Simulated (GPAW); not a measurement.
# A GW chain in GPAW: Bi2Te3 (Tellurobismuthite), part 2 of 2

How does a plane-wave GW calculation on Bi2Te3 (Tellurobismuthite) run from the first input to the gap?

GPAW 26.7.0; LDA and many-body steps on it, plane waves. Known limits of the many-body steps: not at the basis limit; model gap, bands may invert with spin-orbit coupling; no spin-orbit coupling.

So far. Step 2 (Ground state): The gap is direct, at Γ. Step 3 (Empty states on the mesh, 4×4×4 mesh, 211 bands): On this mesh the gap is 0.182 eV.

### 4. Screening and self-energy, 4×4×4 mesh, 201 bands, screening to 65 eV

G0W0 replaces the xc potential by the self-energy, built once from these orbitals. Only a window of levels is corrected, while the sums run over the empty bands that the input names.

This step: G0W0 on LDA, plane waves, PAW.

run.py reads:

```python
import json
import numpy as np
from gpaw.mpi import world
from gpaw.response.g0w0 import G0W0

gw = G0W0('full.gpw',
    filename='gw',
    kpts=[0],
    bands=(22, 26),
    ecut=65,
    nbands=201,
    integrate_gamma='WS',
    ppa=True)
gw.calculate()
res = {mode: {k: v for k, v in r.items() if k != 'sigma_eskwn'}
       for mode, r in gw.all_results.items()}

if world.rank == 0:
    with open('result.json', 'w') as f:
        json.dump(res, f, default=lambda x: x.tolist())
```

On the command line:

```
$ mpirun -n 8 gpaw python run.py
```

Numbers of over 12 decimals in the logs are rounded to 6 here.

The program printed:

```text
Using integrator: PointIntegrator
FrequencyGridDescriptor(from 0.000+0.000j to 0.000+27.211j eV, 2 points)
Nonperiodic BCs:  [False False False]
Using integrator: PointIntegrator
FrequencyGridDescriptor(from 0.000+0.000j to 0.000+27.211j eV, 2 points)
Nonperiodic BCs:  [False False False]
  ___  _ _ _
 |   || | | |
 | | || | | |
 |__ ||_____|
 |___|

BZ k-points: Symmetries present (total): 12

  [... matrices ...]
64 k-points: 4 x 4 x 4 Monkhorst-Pack grid + [1/8,1/8,1/8]
13 k-points in the irreducible part of the Brillouin zone
       k-points in crystal coordinates                weights
   0:     0.00000000    0.00000000    0.00000000          1/64
   1:     0.25000000    0.00000000   -0.25000000          6/64
   2:     0.25000000    0.00000000    0.00000000          6/64
   3:     0.25000000    0.25000000   -0.25000000          6/64
   4:     0.25000000    0.25000000    0.00000000          6/64
   5:     0.25000000    0.25000000    0.25000000          2/64
   6:     0.50000000    0.00000000    0.00000000          3/64
   7:     0.50000000    0.25000000   -0.25000000          6/64
   8:     0.50000000    0.25000000    0.00000000         12/64
   9:     0.50000000    0.25000000    0.25000000          6/64
          ...
  12:     0.50000000    0.50000000    0.50000000          1/64

Distributing spins, k-points and bands (1 x 1 x 4) over 8 processes
Number of blocks: 1

Quasi particle states:
k-points (IBZ indices): [0]
Band range: (22, 26)
  [... matrices ...]
Computational parameters:
Plane wave cut-off: 65 eV
Number of bands: 201
Coulomb cutoff: None
Broadening: 0.1 eV

fxc modes: GW
Kernel: RPA
Using Godby-Needs plasmon-pole approximation:
  Fitting energy: i*E0, E0 = 1.000 Hartree
Summing all q:

Calculating screened Coulomb potential
No Coulomb truncation
FrequencyGridDescriptor(from 0.000+0.000j to 0.000+27.211j eV, 2 points)
Removing empty qpoint cache files...

Calculating chi0 body with:
    Ground state adapter containing:
    Number of spins: 1
    Number of kpoints: 64
    Number of irreducible kpoints: 13
    Number of completely occupied states: 24
    Number of partially occupied states: 24
    Occupied states memory: 57.6650390625 M / cpu

    Linear response parametrization:
    q_c: [0.0, 0.0, 0.0]
    Number of frequency points: 2
    Planewave cutoff: 65.0
    Number of bands: 201
    Number of planewaves: 187
    Broadening (eta): 1e-06
    comm.size: 8
    kncomm.size: 8
    blockcomm.size: 1

    Memory estimate of potentially large arrays:
        chi0_wGG: 1.067169 M / cpu
Integrating chi0 body.

Symmetries of q_c:
    Direct symmetries (Uq -> q): 12
    Indirect symmetries (TUq -> q): 0
In total 12 allowed symmetries.

  [... matrices ...]
13 groups of equivalent kpoints. 79.6875% reduction.

Integral kind: response function
Integrating chi0 head and wings.

Symmetries of q_c:
    Direct symmetries (Uq -> q): 12
    Indirect symmetries (TUq -> q): 0
In total 12 allowed symmetries.

  [... matrices ...]
13 groups of equivalent kpoints. 79.6875% reduction.

Integral kind: response function wings

Calculating chi0 body with:
    Ground state adapter containing:
    Number of spins: 1
    Number of kpoints: 64
    Number of irreducible kpoints: 13
    Number of completely occupied states: 24
    Number of partially occupied states: 24
    Occupied states memory: 57.6650390625 M / cpu

[... the further q-points ...]

Results:
f:      Occupation numbers
eps:     KS-eigenvalues [eV]
vxc:     KS vxc [eV]
exx:     Exact exchange [eV]
sigma:   Self-energies [eV]
dsigma:  Self-energy derivatives
Z:       Renormalization factors
qp:      QP-energies [eV]

k-point 0 (0): (0.000, 0.000, 0.000)                GW
band       f     eps     vxc     exx   sigma  dsigma       Z      qp
                                                                   GW
  22   1.000   4.805 -14.255 -15.287   1.245  -0.292   0.774   4.969
  23   1.000   5.661 -14.710 -14.564   0.348  -0.280   0.781   6.047
  24   0.000   5.844 -13.244 -10.083  -2.511  -0.263   0.792   6.358
  25   0.000   6.267 -13.244 -10.110  -2.583  -0.272   0.786   6.701
```

It took 9.5 min on 8 MPI ranks of Intel Xeon Platinum 8488C (Sapphire Rapids), shared host; peak memory 7.5 GiB.

Numbers from this step:

* G0W0 gap on the points computed: 0.3111 eV
* least direct G0W0 gap on the computed points: 0.3111 eV
* Z at the valence top: 0.7814
* Z at the conduction bottom: 0.7919
* starting gap on the mesh: 0.1822 eV
* k of the valence top: 0, 0, 0
* k of the conduction bottom: 0, 0, 0

The gap on the mesh goes from 0.18 eV to 0.31 eV, a correction of +0.13 eV.

Limits: finite bands, cutoff and mesh; model gap, bands may invert with spin-orbit coupling; no spin-orbit coupling. v1 is the top filled band, c1 the lowest empty one. The levels before and after the correction (eV, zero at the valence-band top of each column):

```tsv
	conduction bottom	valence top
Kohn-Sham	0.18	0.00
G0W0	0.31	0.00
```

```tsv
	level	energy (eV)
Kohn-Sham	Γ v2	-0.857
Kohn-Sham	Γ v1	0.000
Kohn-Sham	Γ c1	0.182
Kohn-Sham	Γ c2	0.606
G0W0	Γ v2	-1.078
G0W0	Γ v1	0.000
G0W0	Γ c1	0.311
G0W0	Γ c2	0.654
```

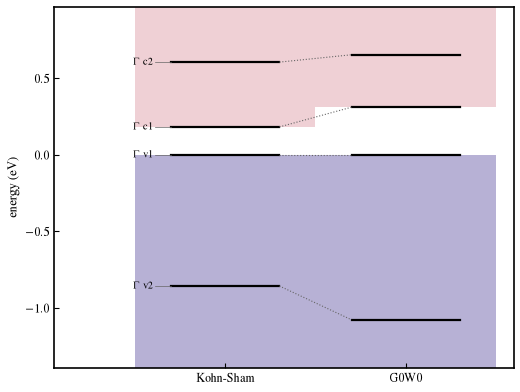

Levels before and after the correction. Shaded: valence and conduction bands.

### 5. Where the time went

Times are wall times on 8 MPI ranks of Intel Xeon Platinum 8488C (Sapphire Rapids), shared host, good to a factor of about two.

```tsv
step	time	share	memory (GiB)
ground state	29 s	4 %	2.8
empty states on the mesh	2.1 min	17 %	3.6
screening and self-energy	9.5 min	79 %	7.5
```

### 6. Results

- LDA gap: 0.18 eV, direct
- G0W0 gap on the mesh: 0.31 eV
- GW settings: 4×4×4 mesh, 201 bands, screening to 65 eV, Godby-Needs plasmon pole
- known limits: not at the basis limit; model gap, bands may invert with spin-orbit coupling; no spin-orbit coupling

**Reading.** G0W0 moves the gap on the mesh from 0.18 eV to 0.31 eV (+0.13 eV), with Z of 0.78 and 0.79 at the edges. Only 1 of the mesh's irreducible points was corrected, so a valley elsewhere could overtake. The dearest step here is «screening and self-energy». Against experiment, by G0W0@LDA: the gap of 0.31 eV lies +0.14 eV from the measured 170 meV (kind not stated, quoted 2014); the direct gap of 0.31 eV lies +0.14 eV from the measured 175 ± 10 meV (direct, quoted 2023); the gap of 0.31 eV lies +0.17 eV from the measured 0.14 eV (indirect, 300 K, 2024); the gap of 0.31 eV lies +0.17 eV from the measured 145 meV (indirect, 300 K, on BaF2 (111), 2014); the gap of 0.31 eV lies +0.18 eV from the measured 130 meV (kind not stated, quoted 2014). An exciton line or allowed optical edge lies below the quasiparticle gap by the binding energy; a forbidden edge can push the onset above it. The calculation has static nuclei and no excitons; a measured gap holds zero-point and thermal motion, which mostly lowers it. With atoms this heavy the missing spin-orbit coupling can matter too. Bands and cutoff are finite, so the gap is not at the basis limit. The miss can reach some tenths of an eV and take either sign; the mesh is an error of its own. These stock PAW sets were not made for GW; the filled d or f shell of Te lies in the frozen core, which bears on start and correction. In the G0W0 run levels were corrected at 1 k point alone, so a gap called «on the mesh» is the least over those, and an edge elsewhere would be missed. Where an edge is built on 6p states of lead, bismuth or thallium, scalar-relativistic gaps usually stand too wide, by a few tenths to over one eV. With atoms this heavy and so narrow a gap, spin-orbit coupling can invert the bands. These scalar-relativistic gaps are then model values, not to be set against experiment, and a spin-orbit change taken from DFT can't simply be added.

[Paths, hosts, dates, memory and timing lines, banners, echoed tables and standing remarks are left out of the program output.]

[Logs are printed without paths, hosts, clocks, repeated set-up lines and the standing remarks that a program may print on its own settings, such as how far it seeks lower states.]

[Runs of the session that timed out or met a known fault of the program may be left out.]

[Hosts, paths, dates, database ids (printed as entryN), source tags and the programs' standing remarks are cut or masked in the printed files.]
